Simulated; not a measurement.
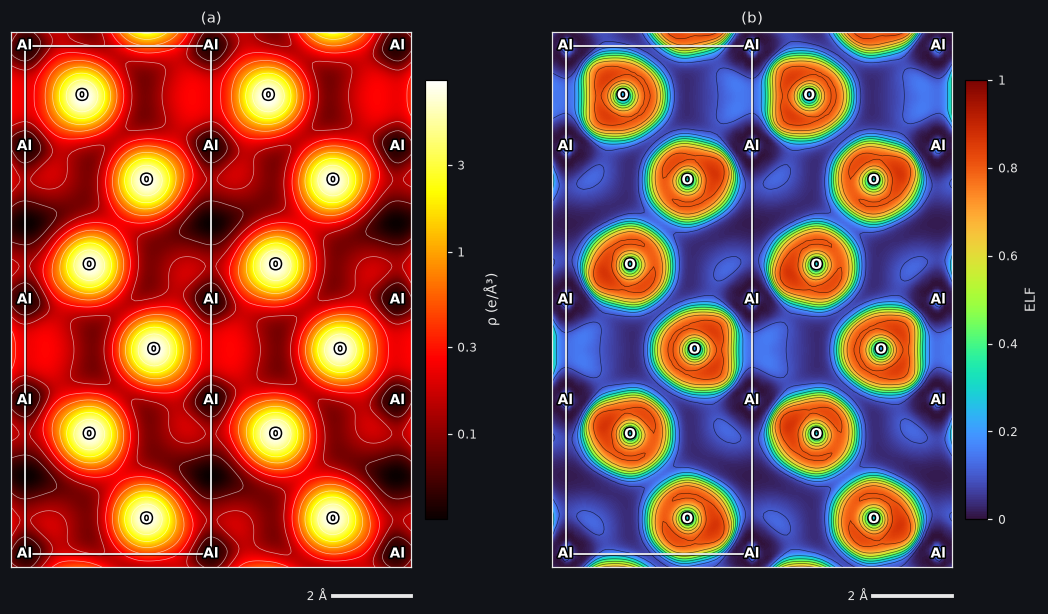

Al2O3. (a) valence charge density (pseudo); (b) ELF on the (100) plane of the conventional cell.

Space group R-3c; not relaxed (largest force 0.7 eV/Å); PAW files of the earlier set (soft_1).

All numbers below come from an electronic-structure code, DFT LDA, scalar-relativistic, plane waves, PAW.

The density is the valence pseudo-density of a PAW calculation; it isn't the true density close to the nuclei.

Read the bonding off the picture.

Atoms in the plane: Al and O. Al–O (1.86 Å): ρ is about 0.65 e/Å³ halfway; the ELF peaks at about 0.85 in the valence shell of O, 0.7 Å from its nucleus, and is about 0.80 at the midpoint. Al–Al (2.55 Å): ρ at the midpoint is about 0.23 e/Å³; the ELF is about 0.15 at the midpoint; no shared electron pair shows on this line. Al–O (1.93 Å): ρ is about 0.56 e/Å³ halfway; the ELF peaks at about 0.85 in the valence shell of O, 0.7 Å from its nucleus, and is about 0.75 at the midpoint. Between the atoms the lowest density in this plane is 0.03 e/Å³.

Does the calculation give a band gap?

It is gapped, with a Kohn–Sham gap of 6.5 eV on the k-point mesh, an upper bound to the gap of this method.

Time and hardware: the LDA single point behind this (10 atoms in its input) needed 2.6 s on 4 threads of Arm Neoverse V1, with a peak memory of 0.44 GiB. Command: `dft run input.yaml --threads 4 --pin off --max-ram 8192MiB --backend cpu --events-out ev --progress --plain --runs-dir out`. The host was shared, and the program was a development build.
